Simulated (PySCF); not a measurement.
# ClF (chlorine monofluoride) at revPBE/cc-pVTZ

Aim: the energy change on altering one bond length of ClF (chlorine monofluoride) at revPBE/cc-pVTZ, from 2 runs. Input form: a Python script.

The results are computed with PySCF 2.14.0.

2 further runs of the same task are left out: 2 set aside as unsound or not needed.

**Measured values to compare with.**

From NIST CCCBDB, for the gas: dipole moment 0.88 D.

The runs below are set against these values where they give the same quantity.

## Step 1: Starting point

ClF: 2 atoms, total charge 0, spin state singlet. As SMILES, `FCl`. The coordinates come from a PBE0-D4/def2-TZVP relaxation.

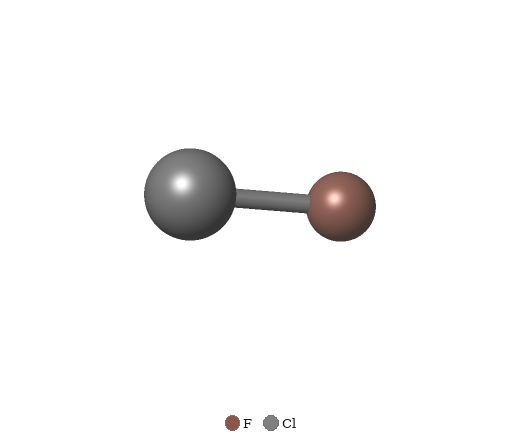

Viewed from a chosen angle; fluorine brown, chlorine grey.

## Step 2: The energy at revPBE/cc-pVTZ

calc.py

```python
from pyscf import gto, dft

mol = gto.M(
    atom='F -0.000000 -0.000000 0.031290; Cl 0.000000 0.000000 1.650960',
    basis='cc-pvtz',
    charge=0,
    verbose=4,
    max_memory=1860,
)

mf = dft.RKS(mol, xc='revpbe')
mf.grids.level = 5
mf.conv_tol = 1e-10
mf.kernel()
if not mf.converged:
    mf = mf.newton().run(mf.mo_coeff, mf.mo_occ)

e_final = mf.e_tot
print('E = %.10f Eh' % e_final)
```

The run is started by

```
$ OMP_NUM_THREADS=1 python calc.py
```

The program printed:

```text
PySCF version 2.14.0

[INPUT] num. atoms = 2
[INPUT] num. electrons = 26
[INPUT] charge = 0
[INPUT] spin (= nelec alpha-beta = 2S) = 0
[INPUT] symmetry False subgroup None
[INPUT] Mole.unit = angstrom
[INPUT] Symbol           X                Y                Z      unit          X                Y                Z       unit  Magmom
[INPUT]  1 F      0.000000000000   0.000000000000   0.031290000000 AA    0.000000000000   0.000000000000   0.059129530438 Bohr   0.0
[INPUT]  2 Cl     0.000000000000   0.000000000000   1.650960000000 AA    0.000000000000   0.000000000000   3.119862242612 Bohr   0.0

nuclear repulsion = 49.9880304449425
number of shells = 18
number of NR pGTOs = 101
number of NR cGTOs = 64
basis = cc-pvtz
ecp = {}

******** <class 'pyscf.dft.rks.RKS'> ********
method = RKS
initial guess = minao
damping factor = 0
level_shift factor = 0
DIIS = <class 'pyscf.scf.diis.CDIIS'>
diis_start_cycle = 1
diis_space = 8
diis_damp = 0
SCF conv_tol = 1e-10
SCF conv_tol_grad = None
SCF max_cycles = 50
direct_scf = True
direct_scf_tol = 1e-13
XC library pyscf.dft.libxc version 7.0.0
    S. Lehtola, C. Steigemann, M. J.T. Oliveira, and M. A.L. Marques.,  SoftwareX 7, 1–5 (2018)
XC functionals = revpbe
    Y. Zhang and W. Yang.,  Phys. Rev. Lett. 80, 890 (1998)
    J. P. Perdew, K. Burke, and M. Ernzerhof.,  Phys. Rev. Lett. 77, 3865 (1996)
    J. P. Perdew, K. Burke, and M. Ernzerhof.,  Phys. Rev. Lett. 78, 1396 (1997)
radial grids:
    Treutler-Ahlrichs [JCP 102, 346 (1995); DOI:10.1063/1.469408] (M4) radial grids

becke partition: Becke, JCP 88, 2547 (1988); DOI:10.1063/1.454033
pruning grids: <function nwchem_prune>
grids dens level: 5
symmetrized grids: False
atomic radii adjust function: <function treutler_atomic_radii_adjust>
small_rho_cutoff = 0
Set gradient conv threshold to 1e-05
Initial guess from minao.
tot grids = 86928
init E= -560.070034087622
  HOMO = -0.303643703161954  LUMO = -0.151899957825496  gap/eV = 4.12916
cycle= 1 E= -559.880778556946  delta_E= 0.189  |g|= 0.371  |ddm|= 1.21
  HOMO = -0.248228058213528  LUMO = -0.126625716376392  gap/eV = 3.30897
cycle= 2 E= -559.781810024172  delta_E= 0.099  |g|= 0.846  |ddm|= 0.483
  HOMO = -0.275810691562062  LUMO = -0.147664426271536  gap/eV = 3.48704
cycle= 3 E= -559.899804854759  delta_E= -0.118  |g|= 0.0926  |ddm|= 0.386
  HOMO = -0.278965768625619  LUMO = -0.14696301906063  gap/eV = 3.59198
cycle= 4 E= -559.901468947339  delta_E= -0.00166  |g|= 0.0256  |ddm|= 0.0615
  HOMO = -0.279952559133031  LUMO = -0.147766969427291  gap/eV = 3.59695
cycle= 5 E= -559.901626353022  delta_E= -0.000157  |g|= 0.00412  |ddm|= 0.0152
  HOMO = -0.279331479497646  LUMO = -0.147267998811509  gap/eV = 3.59363
cycle= 6 E= -559.901629962291  delta_E= -3.61e-06  |g|= 0.000802  |ddm|= 0.00297
  HOMO = -0.27944114231724  LUMO = -0.147403430596032  gap/eV = 3.59293
cycle= 7 E= -559.901630045901  delta_E= -8.36e-08  |g|= 0.000216  |ddm|= 0.000463
  HOMO = -0.279416181341927  LUMO = -0.147380239734764  gap/eV = 3.59288
cycle= 8 E= -559.901630057446  delta_E= -1.15e-08  |g|= 7.2e-06  |ddm|= 0.000158
  HOMO = -0.279417167615407  LUMO = -0.147381287413396  gap/eV = 3.59288
cycle= 9 E= -559.90163005746  delta_E= -1.36e-11  |g|= 6.87e-07  |ddm|= 6.2e-06
  HOMO = -0.27941698018698  LUMO = -0.147381094654769  gap/eV = 3.59288
Extra cycle  E= -559.90163005746  delta_E=    0  |g|= 1.6e-06  |ddm|= 1.39e-06
converged SCF energy = -559.90163005746
E = -559.9016300575 Eh
```

It took 3.6 s on 1 thread of Arm Neoverse V2, shared host; peak memory 0.3 GiB.

## Step 3: The distorted shape at the same level

run.py

```python
from pyscf import gto, dft

mol = gto.Mole()
mol.atom = '''
F      0.000000     0.000000    -0.859145
Cl     0.000000     0.000000     3.119862
'''
mol.unit = 'bohr'
mol.verbose = 4
mol.spin = 0
mol.max_memory = 1860
mol.basis = 'cc-pvtz'
mol.charge = 0
mol.build()

mf = dft.RKS(mol, xc='revpbe')
mf.conv_tol = 1e-10
mf.grids.level = 5
mf.kernel()
if not mf.converged:
    mf = mf.newton().run(mf.mo_coeff, mf.mo_occ)

etot = mf.e_tot
print('E(%s) = %.9f' % ('REVPBE', etot))
```

The run is started by

```
$ OMP_NUM_THREADS=1 python run.py
```

The program printed:

```text
PySCF version 2.14.0

[INPUT] num. atoms = 2
[INPUT] num. electrons = 26
[INPUT] charge = 0
[INPUT] spin (= nelec alpha-beta = 2S) = 0
[INPUT] symmetry False subgroup None
[INPUT] Mole.unit = bohr
[INPUT] Symbol           X                Y                Z      unit          X                Y                Z       unit  Magmom
[INPUT]  1 F      0.000000000000   0.000000000000  -0.454639954876 AA    0.000000000000   0.000000000000  -0.859145000000 Bohr   0.0
[INPUT]  2 Cl     0.000000000000   0.000000000000   1.650959871615 AA    0.000000000000   0.000000000000   3.119862000000 Bohr   0.0

nuclear repulsion = 38.4518046839325
number of shells = 18
number of NR pGTOs = 101
number of NR cGTOs = 64
basis = cc-pvtz
ecp = {}

******** <class 'pyscf.dft.rks.RKS'> ********
method = RKS
initial guess = minao
damping factor = 0
level_shift factor = 0
DIIS = <class 'pyscf.scf.diis.CDIIS'>
diis_start_cycle = 1
diis_space = 8
diis_damp = 0
SCF conv_tol = 1e-10
SCF conv_tol_grad = None
SCF max_cycles = 50
direct_scf = True
direct_scf_tol = 1e-13
XC library pyscf.dft.libxc version 7.0.0
    S. Lehtola, C. Steigemann, M. J.T. Oliveira, and M. A.L. Marques.,  SoftwareX 7, 1–5 (2018)
XC functionals = revpbe
    Y. Zhang and W. Yang.,  Phys. Rev. Lett. 80, 890 (1998)
    J. P. Perdew, K. Burke, and M. Ernzerhof.,  Phys. Rev. Lett. 77, 3865 (1996)
    J. P. Perdew, K. Burke, and M. Ernzerhof.,  Phys. Rev. Lett. 78, 1396 (1997)
radial grids:
    Treutler-Ahlrichs [JCP 102, 346 (1995); DOI:10.1063/1.469408] (M4) radial grids

becke partition: Becke, JCP 88, 2547 (1988); DOI:10.1063/1.454033
pruning grids: <function nwchem_prune>
grids dens level: 5
symmetrized grids: False
atomic radii adjust function: <function treutler_atomic_radii_adjust>
small_rho_cutoff = 0
Set gradient conv threshold to 1e-05
[... 1 set-up line as earlier in the session ...]
tot grids = 86928
init E= -559.807715444022
  HOMO = -0.322347162484291  LUMO = -0.271381167148789  gap/eV = 1.38686
cycle= 1 E= -559.780163601235  delta_E= 0.0276  |g|= 0.583  |ddm|= 1.02

WARN: HOMO -0.136659555400723 == LUMO -0.136659555400709

cycle= 2 E= -558.589596506967  delta_E= 1.19  |g|= 1.97  |ddm|= 1.76
  HOMO = -0.307005956311367  LUMO = -0.266362606297113  gap/eV = 1.10596
cycle= 3 E= -559.832919642587  delta_E= -1.24  |g|= 0.348  |ddm|= 1.73
  HOMO = -0.317924047342692  LUMO = -0.28542763191415  gap/eV = 0.88427
cycle= 4 E= -559.856596508317  delta_E= -0.0237  |g|= 0.0967  |ddm|= 0.208
  HOMO = -0.316334403210819  LUMO = -0.281761530635903  gap/eV = 0.94078
cycle= 5 E= -559.858574073933  delta_E= -0.00198  |g|= 0.00815  |ddm|= 0.0426
  HOMO = -0.316936939465934  LUMO = -0.282537087797671  gap/eV = 0.93607
cycle= 6 E= -559.85858657502  delta_E= -1.25e-05  |g|= 0.00287  |ddm|= 0.006
  HOMO = -0.316589370712991  LUMO = -0.282222867098465  gap/eV = 0.93516
cycle= 7 E= -559.858588608881  delta_E= -2.03e-06  |g|= 0.000538  |ddm|= 0.00209
  HOMO = -0.316630565123869  LUMO = -0.282258689886426  gap/eV = 0.93531
cycle= 8 E= -559.85858866216  delta_E= -5.33e-08  |g|= 0.000256  |ddm|= 0.00028
  HOMO = -0.316638106962551  LUMO = -0.282262965583168  gap/eV = 0.93540
cycle= 9 E= -559.858588678448  delta_E= -1.63e-08  |g|= 3.26e-05  |ddm|= 0.000147
  HOMO = -0.316635362468429  LUMO = -0.282260322270703  gap/eV = 0.93539
cycle= 10 E= -559.85858867866  delta_E= -2.12e-10  |g|= 7.16e-06  |ddm|= 1.93e-05
  HOMO = -0.316635283393886  LUMO = -0.282260105774855  gap/eV = 0.93540
cycle= 11 E= -559.858588678673  delta_E= -1.26e-11  |g|= 6.54e-07  |ddm|= 4.12e-06
  HOMO = -0.316635334389137  LUMO = -0.282260204081968  gap/eV = 0.93539
Extra cycle  E= -559.858588678671  delta_E= 2.39e-12  |g|= 3.87e-06  |ddm|= 2.19e-06
converged SCF energy = -559.858588678671
E(REVPBE) = -559.858588679
```

It took 3.9 s on 1 thread of Arm Neoverse V2, shared host; peak memory 0.3 GiB.

## Step 4: Outcome

At revPBE/cc-pVTZ:

| quantity | value |
| --- | --- |
| first shape: total energy | -559.90163 Eh |
| first shape: dipole moment | 0.75 D |
| first shape: HOMO energy | -7.60 eV |
| first shape: LUMO energy | -4.01 eV |
| first shape: HOMO–LUMO gap | 3.59 eV |
| distorted shape: total energy | -559.85859 Eh |
| distorted shape: dipole moment | 1.56 D |
| distorted shape: HOMO energy | -8.62 eV |
| distorted shape: LUMO energy | -7.68 eV |
| distorted shape: HOMO–LUMO gap | 0.94 eV |
| energy change with the F1–Cl2 bond stretched from 1.620 to 2.106 Å | 1.171 eV |

In words: With the F1–Cl2 bond stretched from 1.620 to 2.106 Å the energy rises by 1.17 eV (113 kJ/mol). The first shape isn't relaxed at this level, so the change isn't measured from a minimum. The measured dipole moment is 0.88 D (NIST CCCBDB); the computed value is 0.13 D (15 %) too low.
